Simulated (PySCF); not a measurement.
Geometry relaxation, with input and output: C₃H₆O (part 1 of 3)

The run: geometry relaxation of C₃H₆O. Method and program: B3LYP/6-31G*, RKS (PySCF 2.14.0).

The geometry: force field. Figures and captions count atoms from 1; the log counts them from 0 in places.

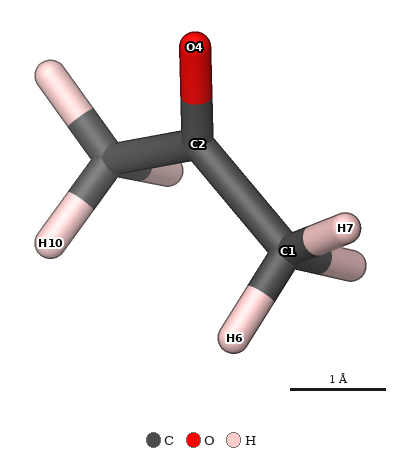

The input geometry (stick view, seen at a tilt; atoms are numbered from 1 in the order of the input). Bond lengths as drawn: C–C 1.50 Å, C–H 1.09 Å and C–O 1.23 Å.

### Summary

| quantity | value |
| --- | --- |
| outcome | converged |
| total energy | −193.152121 hartree |
| basis functions | 68 |
| HOMO | −6.64 eV |
| LUMO | −0.30 eV |
| dipole moment | 2.81 D |
| hardware | 4 threads of AMD EPYC (Zen 5), 176 GiB of memory available, shared host |
| wall time | 25 s (CPU time 1.8 min) |
| peak memory | 0.72 GiB |

### Input (input.py)
```python
from pyscf import gto, dft
from pyscf.geomopt.geometric_solver import kernel as optimise

system = gto.M(
    atom='''
C     -1.262860    -0.110250    -0.250260
C     -0.040230     0.000710     0.619900
C      1.284630     0.109870    -0.085210
O     -0.119880     0.002110     1.847380
H     -1.191540    -1.007880    -0.869370
H     -1.345100     0.778040    -0.881360
H     -2.156140    -0.182850     0.376290
H      2.089450     0.184020     0.651370
H      1.447600    -0.779850    -0.698360
H      1.294060     1.006080    -0.710380
''',
    basis='6-31g*',
    max_memory=6200,
    verbose=4,
)

mf = dft.RKS(system, xc='b3lyp')
mf.grids.level = 4
mf.conv_tol = 1e-09
converged, mol_eq = optimise(mf, maxsteps=120)
print('converged:', converged)
print(mol_eq.tostring())

mf.reset(mol_eq)
system = mol_eq
mf.kernel()
etot = mf.e_tot
print(f'total energy: {etot:.8f} hartree')
```

Launched with:
```bash
OMP_NUM_THREADS=4 python input.py
```

### The program's output
```
PySCF version 2.14.0

[INPUT] num. atoms = 10
[INPUT] num. electrons = 32
[INPUT] charge = 0
[INPUT] spin (= nelec alpha-beta = 2S) = 0
[INPUT] symmetry False subgroup None
[INPUT] Mole.unit = angstrom
[INPUT] Symbol           X                Y                Z      unit          X                Y                Z       unit  Magmom
[INPUT]  1 C     -1.262860000000  -0.110250000000  -0.250260000000 AA   -2.386459533668  -0.208342305233  -0.472922859934 Bohr   0.0
[INPUT]  2 C     -0.040230000000   0.000710000000   0.619900000000 AA   -0.076023681991   0.001341705548   1.171441224618 Bohr   0.0
[INPUT]  3 C      1.284630000000   0.109870000000  -0.085210000000 AA    2.427598871400   0.207624209306  -0.161023563074 Bohr   0.0
[INPUT]  4 O     -0.119880000000   0.002110000000   1.847380000000 AA   -0.226540367813   0.003987322123   3.491042247999 Bohr   0.0
[INPUT]  5 H     -1.191540000000  -1.007880000000  -0.869370000000 AA   -2.251684266464  -1.904617166427  -1.642871200913 Bohr   0.0
[INPUT]  6 H     -1.345100000000   0.778040000000  -0.881360000000 AA   -2.541870610152   1.470282513957  -1.665529017147 Bohr   0.0
[INPUT]  7 H     -2.156140000000  -0.182850000000   0.376290000000 AA   -4.074514086220  -0.345536421877   0.711085043413 Bohr   0.0
[INPUT]  8 H      2.089450000000   0.184020000000   0.651370000000 AA    3.948488250972   0.347747401442   1.230910905758 Bohr   0.0
[INPUT]  9 H      1.447600000000  -0.779850000000  -0.698360000000 AA    2.735567537920  -1.473702918242  -1.319709136351 Bohr   0.0
[INPUT] 10 H      1.294060000000   1.006080000000  -0.710380000000 AA    2.445418988755   1.901215659402  -1.342423644369 Bohr   0.0

nuclear repulsion = 119.338752508684
number of shells = 36
number of NR pGTOs = 132
number of NR cGTOs = 68
basis = 6-31g*
ecp = {}
Create scanner for <class 'pyscf.grad.rks.Gradients'>
Create scanner for <class 'pyscf.dft.rks.RKS'>

#|     Arguments passed to driver run_optimizer():      |#
customengine              <pyscf.geomopt.geometric_solver.PySCFEngine object>
maxiter                   120
----------------------------------------------------------
Custom engine selected.
Bonds will be generated from interatomic distances less than 1.20 times sum of covalent radii
30 internal coordinates being used (instead of 30 Cartesians)
Internal coordinate system (atoms numbered from 1):
Distance 1-2
Distance 1-5
Distance 1-6
Distance 1-7
Distance 2-3
Distance 2-4
Distance 3-8
Distance 3-9
Distance 3-10
Angle 2-1-5
Angle 2-1-6
Angle 2-1-7
Angle 5-1-6
Angle 5-1-7
Angle 6-1-7
Angle 1-2-4
Angle 3-2-4
Angle 2-3-8
Angle 2-3-9
Angle 2-3-10
Angle 8-3-9
Angle 8-3-10
Angle 9-3-10
Out-of-Plane 2-1-3-4
Dihedral 5-1-2-3
Dihedral 5-1-2-4
Dihedral 6-1-2-3
Dihedral 6-1-2-4
Dihedral 7-1-2-3
Dihedral 7-1-2-4
Dihedral 1-2-3-8
Dihedral 1-2-3-9
Dihedral 1-2-3-10
Dihedral 4-2-3-8
Dihedral 4-2-3-9
Dihedral 4-2-3-10
Translation-X 1-10
Translation-Y 1-10
Translation-Z 1-10
Rotation-A 1-10
Rotation-B 1-10
Rotation-C 1-10
<class 'geometric.internal.Distance'> : 9
<class 'geometric.internal.Angle'> : 14
<class 'geometric.internal.OutOfPlane'> : 1
<class 'geometric.internal.Dihedral'> : 12
<class 'geometric.internal.TranslationX'> : 1
<class 'geometric.internal.TranslationY'> : 1
<class 'geometric.internal.TranslationZ'> : 1
<class 'geometric.internal.RotationA'> : 1
<class 'geometric.internal.RotationB'> : 1
<class 'geometric.internal.RotationC'> : 1
> ===== Optimization Info: ====
> Job type: Energy minimization
> Maximum number of optimization cycles: 120
> Initial / maximum trust radius (Angstrom): 0.100 / 0.300
> Convergence Criteria:
> Will converge when all 5 criteria are reached:
>  |Delta-E| < 1.00e-06
>  RMS-Grad  < 3.00e-04
>  Max-Grad  < 4.50e-04
>  RMS-Disp  < 1.20e-03
>  Max-Disp  < 1.80e-03
> === End Optimization Info ===

Geometry optimization cycle 1
Cartesian coordinates (Angstrom)
 Atom        New coordinates             dX        dY        dZ
   C  -1.262860  -0.110250  -0.250260    0.000000  0.000000  0.000000
   C  -0.040230   0.000710   0.619900    0.000000  0.000000  0.000000
   C   1.284630   0.109870  -0.085210    0.000000  0.000000  0.000000
   O  -0.119880   0.002110   1.847380    0.000000  0.000000  0.000000
   H  -1.191540  -1.007880  -0.869370    0.000000  0.000000  0.000000
   H  -1.345100   0.778040  -0.881360    0.000000  0.000000  0.000000
   H  -2.156140  -0.182850   0.376290    0.000000  0.000000  0.000000
   H   2.089450   0.184020   0.651370    0.000000  0.000000  0.000000
   H   1.447600  -0.779850  -0.698360    0.000000  0.000000  0.000000
   H   1.294060   1.006080  -0.710380    0.000000  0.000000  0.000000

WARN: Mole.unit (angstrom) is changed to Bohr

New geometry
   1 C     -1.262860000000  -0.110250000000  -0.250260000000 AA   -2.386459533668  -0.208342305233  -0.472922859934 Bohr
   2 C     -0.040230000000   0.000710000000   0.619900000000 AA   -0.076023681991   0.001341705548   1.171441224618 Bohr
   3 C      1.284630000000   0.109870000000  -0.085210000000 AA    2.427598871400   0.207624209306  -0.161023563074 Bohr
   4 O     -0.119880000000   0.002110000000   1.847380000000 AA   -0.226540367813   0.003987322123   3.491042247999 Bohr
   5 H     -1.191540000000  -1.007880000000  -0.869370000000 AA   -2.251684266464  -1.904617166427  -1.642871200913 Bohr
   6 H     -1.345100000000   0.778040000000  -0.881360000000 AA   -2.541870610152   1.470282513957  -1.665529017147 Bohr
   7 H     -2.156140000000  -0.182850000000   0.376290000000 AA   -4.074514086220  -0.345536421877   0.711085043413 Bohr
   8 H      2.089450000000   0.184020000000   0.651370000000 AA    3.948488250972   0.347747401442   1.230910905758 Bohr
   9 H      1.447600000000  -0.779850000000  -0.698360000000 AA    2.735567537920  -1.473702918242  -1.319709136351 Bohr
  10 H      1.294060000000   1.006080000000  -0.710380000000 AA    2.445418988755   1.901215659402  -1.342423644369 Bohr

******** <class 'pyscf.scf.hf.RKS_Scanner'> ********
method = RKS_Scanner
initial guess = minao
damping factor = 0
level_shift factor = 0
DIIS = <class 'pyscf.scf.diis.CDIIS'>
diis_start_cycle = 1
diis_space = 8
diis_damp = 0
SCF conv_tol = 1e-09
SCF conv_tol_grad = None
SCF max_cycles = 50
direct_scf = True
direct_scf_tol = 1e-13
XC library pyscf.dft.libxc version 7.0.0
    S. Lehtola, C. Steigemann, M. J.T. Oliveira, and M. A.L. Marques.,  SoftwareX 7, 1–5 (2018)
XC functionals = b3lyp
    P. J. Stephens, F. J. Devlin, C. F. Chabalowski, and M. J. Frisch.,  J. Phys. Chem. 98, 11623 (1994)
radial grids:
    Treutler-Ahlrichs [JCP 102, 346 (1995); DOI:10.1063/1.469408] (M4) radial grids

becke partition: Becke, JCP 88, 2547 (1988); DOI:10.1063/1.454033
pruning grids: <function nwchem_prune>
grids dens level: 4
symmetrized grids: False
atomic radii adjust function: <function treutler_atomic_radii_adjust>
small_rho_cutoff = 0
Set gradient conv threshold to 3.16228e-05
Initial guess from minao.
tot grids = 208336
init E= -193.371573075591
  HOMO = -0.340602124889942  LUMO = -0.0979504833938951  gap/eV = 6.60289
cycle= 1 E= -192.995179094895  delta_E= 0.376  |g|= 0.852  |ddm|= 2.79
  HOMO = -0.0475305521298246  LUMO = 0.0791700859707078  gap/eV = 3.44770
cycle= 2 E= -192.456474126044  delta_E= 0.539  |g|= 1.82  |ddm|= 3.23
  HOMO = -0.229308072798529  LUMO = -0.000917694097403388  gap/eV = 6.21482
cycle= 3 E= -193.140193635102  delta_E= -0.684  |g|= 0.205  |ddm|= 2.59
  HOMO = -0.244527315931702  LUMO = -0.01787950465939  gap/eV = 6.16740
cycle= 4 E= -193.150045203365  delta_E= -0.00985  |g|= 0.061  |ddm|= 0.222
  HOMO = -0.242121538466243  LUMO = -0.0133805283352708  gap/eV = 6.22436
cycle= 5 E= -193.150918961633  delta_E= -0.000874  |g|= 0.00851  |ddm|= 0.0498
  HOMO = -0.241545550498281  LUMO = -0.0119495132178495  gap/eV = 6.24763
cycle= 6 E= -193.150932615397  delta_E= -1.37e-05  |g|= 0.00332  |ddm|= 0.00724
  HOMO = -0.242195933092558  LUMO = -0.0124496651760797  gap/eV = 6.25171
cycle= 7 E= -193.150934990933  delta_E= -2.38e-06  |g|= 0.000795  |ddm|= 0.00474
  HOMO = -0.242273133190643  LUMO = -0.0124643938123281  gap/eV = 6.25341
cycle= 8 E= -193.150935113802  delta_E= -1.23e-07  |g|= 7.81e-05  |ddm|= 0.000953
  HOMO = -0.242279532554502  LUMO = -0.0124654654143863  gap/eV = 6.25356
cycle= 9 E= -193.150935115076  delta_E= -1.27e-09  |g|= 1.47e-05  |ddm|= 0.000101
  HOMO = -0.242279940904078  LUMO = -0.0124652226389284  gap/eV = 6.25358
cycle= 10 E= -193.150935115117  delta_E= -4.18e-11  |g|= 1.77e-06  |ddm|= 1.32e-05
  HOMO = -0.242280559171405  LUMO = -0.0124654404065789  gap/eV = 6.25359
Extra cycle  E= -193.150935115115  delta_E= 2.61e-12  |g|= 3.95e-06  |ddm|= 6.16e-06
converged SCF energy = -193.150935115115

******** <class 'pyscf.grad.rhf.Gradients_Scanner'> for <class 'pyscf.scf.hf.RKS_Scanner'> ********
unit = Eh/Bohr
grid_response = False
--------------- RKS_Scanner gradients ---------------
         x                y                z
0 C     0.0064507909     0.0005211318    -0.0054699777
1 C     0.0018900612    -0.0000339000    -0.0292124348
2 C    -0.0056834667    -0.0005321356    -0.0062607100
3 O    -0.0012100435     0.0000209522     0.0186356858
4 H     0.0006647827    -0.0005297236     0.0055722295
5 H     0.0005578306     0.0007063613     0.0055660382
6 H    -0.0007708092    -0.0000657198     0.0000903477
7 H     0.0007522085     0.0000660036     0.0001890756
8 H    -0.0012731989    -0.0006955238     0.0054486374
9 H    -0.0013790720     0.0005419910     0.0054395151
----------------------------------------------
cycle 1: E = -193.150935115  dE = -193.151  norm(grad) = 0.03844
Step    0 : Gradient = 1.216e-02/2.927e-02 (rms/max) Energy = -193.1509351151
Hessian Eigenvalues: 2.30000e-02 2.30000e-02 2.48101e-02 ... 3.44962e-01 3.44964e-01 9.10604e-01

Geometry optimization cycle 2
Cartesian coordinates (Angstrom)
 Atom        New coordinates             dX        dY        dZ
   C  -1.276474  -0.111362  -0.242179   -0.013614 -0.001112  0.008081
   C  -0.041253   0.000733   0.635936   -0.001023  0.000023  0.016036
   C   1.297103   0.111011  -0.075447    0.012473  0.001141  0.009763
   O  -0.120190   0.002125   1.852587   -0.000310  0.000015  0.005207
   H  -1.213648  -0.998164  -0.884639   -0.022108  0.009716 -0.015269
   H  -1.365197   0.764505  -0.896477   -0.020097 -0.013535 -0.015117
   H  -2.169019  -0.183898   0.383585   -0.012879 -0.001048  0.007295
   H   2.101303   0.185105   0.660250    0.011853  0.001085  0.008880
   H   1.469505  -0.766334  -0.710791    0.021905  0.013516 -0.012431
   H   1.317957   0.996339  -0.722655    0.023897 -0.009741 -0.012275
New geometry
   1 C     -1.276473780196  -0.111361506994  -0.242179372305 AA   -2.412185849758  -0.210442749037  -0.457652686675 Bohr
   2 C     -0.041252883442   0.000732528007   0.635936072108 AA   -0.077956651555   0.001384277311   1.201745009016 Bohr
   3 C      1.297102592361   0.111011049115  -0.075447328994 AA    2.451168655025   0.209780479629  -0.142574788628 Bohr
   4 O     -0.120190427360   0.002125204722   1.852586867461 AA   -0.227126990504   0.004016054884   3.500881801468 Bohr
   5 H     -1.213648407914  -0.998164317535  -0.884639179133 AA   -2.293463102471  -1.886257187454  -1.671725767621 Bohr
   6 H     -1.365196843225   0.764505484854  -0.896476704602 AA   -2.579848139816   1.444705987102  -1.694095448750 Bohr
   7 H     -2.169018910624  -0.183898285708   0.383584736660 AA   -4.098851700081  -0.347517394764   0.724870097850 Bohr
   8 H      2.101303308078   0.185104656464   0.660249692544 AA    3.970887756910   0.349797105098   1.247691092737 Bohr
   9 H      1.469504850547  -0.766334281709  -0.710790860312 AA    2.776961706255  -1.448161912295  -1.343200057834 Bohr
  10 H      1.317957489645   0.996339037590  -0.722655308766 AA    2.490578699248   1.882807908257  -1.365620616031 Bohr

******** <class 'pyscf.scf.hf.RKS_Scanner'> ********
method = RKS_Scanner
initial guess = minao
damping factor = 0
level_shift factor = 0
DIIS = <class 'pyscf.scf.diis.CDIIS'>
diis_start_cycle = 1
diis_space = 8
diis_damp = 0
SCF conv_tol = 1e-09
SCF conv_tol_grad = None
SCF max_cycles = 50
direct_scf = True
direct_scf_tol = 1e-13
XC library pyscf.dft.libxc version 7.0.0
    S. Lehtola, C. Steigemann, M. J.T. Oliveira, and M. A.L. Marques.,  SoftwareX 7, 1–5 (2018)
XC functionals = b3lyp
    P. J. Stephens, F. J. Devlin, C. F. Chabalowski, and M. J. Frisch.,  J. Phys. Chem. 98, 11623 (1994)
radial grids:
    Treutler-Ahlrichs [JCP 102, 346 (1995); DOI:10.1063/1.469408] (M4) radial grids

becke partition: Becke, JCP 88, 2547 (1988); DOI:10.1063/1.454033
pruning grids: <function nwchem_prune>
grids dens level: 4
symmetrized grids: False
atomic radii adjust function: <function treutler_atomic_radii_adjust>
small_rho_cutoff = 0
Set gradient conv threshold to 3.16228e-05
tot grids = 208336
init E= -193.148440436037
  HOMO = -0.237705524689887  LUMO = -0.00752934451355403  gap/eV = 6.26341
cycle= 1 E= -193.151840240037  delta_E= -0.0034  |g|= 0.0307  |ddm|= 0.0583
  HOMO = -0.25120316023117  LUMO = -0.0155755471143775  gap/eV = 6.41175
cycle= 2 E= -193.151308197028  delta_E= 0.000532  |g|= 0.0616  |ddm|= 0.102
  HOMO = -0.24462351236204  LUMO = -0.0127811946672245  gap/eV = 6.30875
cycle= 3 E= -193.1520552088  delta_E= -0.000747  |g|= 0.00675  |ddm|= 0.0561
  HOMO = -0.243761476439864  LUMO = -0.0116489511842368  gap/eV = 6.31610
cycle= 4 E= -193.152065549355  delta_E= -1.03e-05  |g|= 0.00153  |ddm|= 0.00775
  HOMO = -0.243773206053438  LUMO = -0.0117898990573448  gap/eV = 6.31259
cycle= 5 E= -193.152066068745  delta_E= -5.19e-07  |g|= 0.000222  |ddm|= 0.00121
  HOMO = -0.243755840996096  LUMO = -0.0117780460832542  gap/eV = 6.31244
cycle= 6 E= -193.152066079201  delta_E= -1.05e-08  |g|= 5.33e-05  |ddm|= 0.000269
  HOMO = -0.243746532521119  LUMO = -0.0117725737178636  gap/eV = 6.31233
cycle= 7 E= -193.152066079819  delta_E= -6.19e-10  |g|= 1.33e-05  |ddm|= 6.65e-05
  HOMO = -0.243749140585993  LUMO = -0.011775691125524  gap/eV = 6.31232
Extra cycle  E= -193.152066079808  delta_E= 1.08e-11  |g|= 1.51e-05  |ddm|= 2.63e-05
converged SCF energy = -193.152066079808

******** <class 'pyscf.grad.rhf.Gradients_Scanner'> for <class 'pyscf.scf.hf.RKS_Scanner'> ********
unit = Eh/Bohr
grid_response = False
--------------- RKS_Scanner gradients ---------------
         x                y                z
0 C     0.0013173912     0.0001046529    -0.0013279693
1 C     0.0003893661    -0.0000072537    -0.0060275826
2 C    -0.0011330556    -0.0001076404    -0.0014880632
3 O    -0.0003326666     0.0000058513     0.0051298237
4 H    -0.0003775475    -0.0003761531     0.0009795731
5 H    -0.0004375367     0.0003189497     0.0009749225
6 H    -0.0004243458    -0.0000378270    -0.0001717138
7 H     0.0004426136     0.0000372713    -0.0001151742
8 H     0.0003072894    -0.0003169271     0.0010245067
9 H     0.0002476314     0.0003784264     0.0010198733
```
